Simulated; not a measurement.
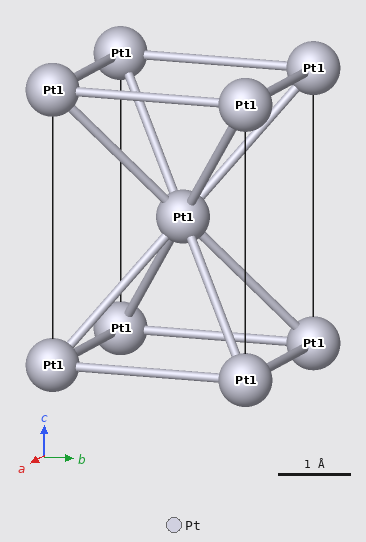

**Figure 1.** The structure as given in the input (ball-and-stick view of the cell 2 times as large as that of the calculation, set on its symmetry axes, seen slightly off an axis; atoms are numbered from 1 in the order of the input).

## Pt: one change and its effect

System: Pt (Immm, 1 atom in the cell).
Method of the first run: DFT r2SCAN, scalar-relativistic, plane waves, PAW, no spin polarisation.

The structure derives from an entry of the Crystallography Open Database. Text and figures count atoms from 1; the logs count them from 0 in places.

Input, the first run:
```yaml
crystal:
  lattice:
    - [0.0738791393, 1.9701103811, 1.9701103811]
    - [1.9701103811, 0.0738791393, 1.9701103811]
    - [2.0439895204, 2.0439895204, 0.0]
  atoms:
    - { symbol: Pt, position: [0.0, 0.0, 0.0] }
basis:
  ecutwfc: 500
kpoints:
  mp_grid: { grid: [26, 26, 26] }
hamiltonian:
  xc: r2scan
scf:
  occupations: { method: gaussian, width: 0.15 }
output:
  forces: true
  stress: true
  eigenvalues: true
```

Command:
```bash
dft run input.yaml --threads 1 --pin off --max-ram 2560MiB --backend cpu --events-out ev --progress --plain --runs-dir out
```

Hardware: 1 thread of Arm Neoverse V2, 24 GiB of memory available, shared host.

Output, shortened to warnings, some set-up lines, iterations and results (the first run):
```
Basis set: ecut = 500 eV, 371 PW (Γ), exchange–correlation on 96×96×96 points (64 copies of the dense FFT grid, shifted against one another)
Symmetry: 8 space group operations
k-points: 2471 of 17576
Initial density: superposition of atomic densities (neutral atoms: chi_scale 0, normalization atom), corrected by the library's trained network
[...]
SCF iter   1: F=—  HF=-12536.773995 eV  |F-HF|=—  |Δ(HF+E_count)|=         —  Δρ=1.43e-2  dr2=2.37e-2  dr2_τ=1.21e-2  ethr=1.77e-3  ⟨swp⟩=5.0  Hψ=174984  notcnv=0
SCF iter   2: F=—  HF=-12536.777908 eV  |F-HF|=—  |Δ(HF+E_count)|=   3.91e-3  Δρ=6.79e-3  dr2=4.50e-3  dr2_τ=6.90e-4  ethr=1.32e-4  ⟨swp⟩=1.0  Hψ=52095  notcnv=0
SCF iter   3: F=—  HF=-12536.778256 eV  |F-HF|=—  |Δ(HF+E_count)|=   3.48e-4  Δρ=1.21e-3  dr2=1.35e-4  dr2_τ=8.76e-6  ethr=2.50e-5  ⟨swp⟩=2.1  Hψ=42291  notcnv=0
SCF iter   4: F=—  HF=-12536.778313 eV  |F-HF|=—  |Δ(HF+E_count)|=   5.67e-5  Δρ=2.35e-4  dr2=6.91e-6  dr2_τ=8.37e-7  ethr=7.49e-7  ⟨swp⟩=2.0  Hψ=44080  notcnv=0
SCF iter   5: F=—  HF=-12536.778313 eV  |F-HF|=—  |Δ(HF+E_count)|=   3.31e-7  Δρ=5.44e-5  dr2=2.73e-7  dr2_τ=3.51e-8  ethr=3.84e-8  ⟨swp⟩=2.8  Hψ=54549  notcnv=0
SCF iter   6: F=-12536.778313 eV  HF=-12536.778313 eV  |F-HF|=1.79e-8  |Δ(HF+E_count)|=   6.87e-8  Δρ=2.10e-5  dr2=3.24e-8  dr2_τ=3.11e-9  ethr=5.56e-10  ⟨swp⟩=5.0  Hψ=141863 …
SCF 1 converged in 6 iterations: F = -12536.778313 eV  dr2 = 3.24e-8
SCF converged after 6 iterations
Free energy (F): -12536.778313 eV
Harris-Foulkes:  -12536.778313 eV  (|F-HF|=1.79e-8)
Internal energy: -12536.760809 eV  (E = F + TS)
E sigma→0 (E₀):  -12536.769561 eV
Entropy (-TS):   -0.017504 eV (-17.504 meV/atom)
Fermi energy:    22.734301 eV
--- Per-component energies (eV) ---
  E_band       = -153.049006
  E_kinetic    = 638.144407
  E_local      = -1485.564466  (includes V_loc(G=0)·N_el)
  E_nonlocal   = 202.046517
  E_hartree    = 553.106153
  E_xc         = -250.274885
  E_vxc        = -337.753501  (∫ρ·V_xc dr)
  E_paw        = -9479.909430  (= ΣΔE_a)
  E_vpaw       = -297.711401  (= ΣTr[D̂ρ^β])
  E_aug_tail   = 0.000158  (compensation charges beyond the density's cutoff)
  E_vtau       = 21.571240  (kinetic-family band-sum trace: ∫τ·v_τ [+ j·A + Jᵃ·Aᵃ] dr)
  E_ewald      = -2714.077769
  E_core_change = -0.231494  (= ΣΔE_core)
  E_smearing   = -0.017504  (= −TS)
  E_closure    = 0.000000  (closes the sum)
  Σ components = -12536.778313   (vs F -12536.778313, Δ=0.00e0)
--- Forces (eV/Å), atoms counted from 1 ---
  atom   1  Pt     0.00000000     0.00000000     0.00000000
  max |Σ_I F_I| component: 1.23e-32 eV/Å
--- Stress (GPa, compression-positive) ---
        3.309349      -5.684965       0.000000
       -5.684965       3.309349      -0.000000
        0.000000       0.000000      -1.561897
  P = ⅓ Tr σ = 1.6856 GPa (16.856 kbar)
```

For the second run the input was changed thus:
```diff
-  ecutwfc: 500
+  ecutwfc: "600 eV"
```

Predict how the results change.

The free energy of the second run is 1.2 meV per atom lower, which measures how much it depends on this numerical setting. More plane waves can only lower the energy of a fixed Hamiltonian, so the higher cutoff gives the lower value. The number of SCF iterations is the same. The plane waves at Γ go from 371 to 519.

Output, shortened to warnings, some set-up lines, iterations and results (the second run):
```
Basis set: ecut = 600 eV, 519 PW (Γ), exchange–correlation on 96×96×96 points (64 copies of the dense FFT grid, shifted against one another)
Symmetry: 8 space group operations
k-points: 2471 of 17576
Initial density: superposition of atomic densities (neutral atoms: chi_scale 0, normalization atom), corrected by the library's trained network
[...]
SCF iter   1: F=—  HF=-12536.775316 eV  |F-HF|=—  |Δ(HF+E_count)|=         —  Δρ=1.45e-2  dr2=2.37e-2  dr2_τ=1.12e-2  ethr=1.77e-3  ⟨swp⟩=4.9  Hψ=174777  notcnv=0
SCF iter   2: F=—  HF=-12536.779147 eV  |F-HF|=—  |Δ(HF+E_count)|=   3.83e-3  Δρ=6.92e-3  dr2=4.55e-3  dr2_τ=7.11e-4  ethr=1.32e-4  ⟨swp⟩=1.0  Hψ=52070  notcnv=0
SCF iter   3: F=—  HF=-12536.779480 eV  |F-HF|=—  |Δ(HF+E_count)|=   3.33e-4  Δρ=1.21e-3  dr2=1.33e-4  dr2_τ=8.63e-6  ethr=2.53e-5  ⟨swp⟩=2.1  Hψ=42263  notcnv=0
SCF iter   4: F=—  HF=-12536.779535 eV  |F-HF|=—  |Δ(HF+E_count)|=   5.55e-5  Δρ=2.34e-4  dr2=6.70e-6  dr2_τ=8.33e-7  ethr=7.41e-7  ⟨swp⟩=2.0  Hψ=44077  notcnv=0
SCF iter   5: F=—  HF=-12536.779541 eV  |F-HF|=—  |Δ(HF+E_count)|=   5.19e-6  Δρ=5.29e-5  dr2=2.52e-7  dr2_τ=3.60e-8  ethr=3.72e-8  ⟨swp⟩=2.8  Hψ=54706  notcnv=0
SCF iter   6: F=-12536.779541 eV  HF=-12536.779541 eV  |F-HF|=1.83e-8  |Δ(HF+E_count)|=   6.98e-8  Δρ=2.01e-5  dr2=2.87e-8  dr2_τ=2.93e-9  ethr=5.56e-10  ⟨swp⟩=5.0  Hψ=141697 …
SCF 1 converged in 6 iterations: F = -12536.779541 eV  dr2 = 2.87e-8
SCF converged after 6 iterations
Free energy (F): -12536.779541 eV
Harris-Foulkes:  -12536.779541 eV  (|F-HF|=1.83e-8)
Internal energy: -12536.762037 eV  (E = F + TS)
E sigma→0 (E₀):  -12536.770789 eV
Entropy (-TS):   -0.017504 eV (-17.504 meV/atom)
Fermi energy:    22.734219 eV
--- Per-component energies (eV) ---
  E_band       = -153.056974
  E_kinetic    = 638.147677
  E_local      = -1485.563475  (includes V_loc(G=0)·N_el)
  E_nonlocal   = 202.046705
  E_hartree    = 553.101852
  E_xc         = -250.278137
  E_vxc        = -337.758034  (∫ρ·V_xc dr)
  E_paw        = -9479.907501  (= ΣΔE_a)
  E_vpaw       = -297.711030  (= ΣTr[D̂ρ^β])
  E_aug_tail   = 0.000105  (compensation charges beyond the density's cutoff)
  E_vtau       = 21.572172  (kinetic-family band-sum trace: ∫τ·v_τ [+ j·A + Jᵃ·Aᵃ] dr)
  E_ewald      = -2714.077769
  E_core_change = -0.231494  (= ΣΔE_core)
  E_smearing   = -0.017504  (= −TS)
  E_closure    = -0.000000  (closes the sum)
  Σ components = -12536.779541   (vs F -12536.779541, Δ=0.00e0)
--- Forces (eV/Å), atoms counted from 1 ---
  atom   1  Pt     0.00000000     0.00000000     0.00000000
  max |Σ_I F_I| component: 9.24e-33 eV/Å
--- Stress (GPa, compression-positive) ---
        3.314397      -5.687200       0.000000
       -5.687200       3.314397       0.000000
        0.000000       0.000000      -1.555203
  P = ⅓ Tr σ = 1.6912 GPa (16.912 kbar)
```

The two runs side by side:

```tsv
quantity	the first run	the second run
outcome	converged	converged
free energy per atom (eV)	−12536.7783	−12536.7795
energy per atom, smearing taken to zero (eV)	−12536.7696	−12536.7708
gap on the mesh (eV)	0.00	0.00
pressure (GPa)	1.69	1.69
largest force (eV/Å)	0.000	0.000
SCF iterations	6	6
irreducible k-points	2471	2471
plane waves at Γ	371	519
wall time (shared host)	53 s	54 s
```

For both runs: Spin–orbit coupling is left out, which matters for Pt.
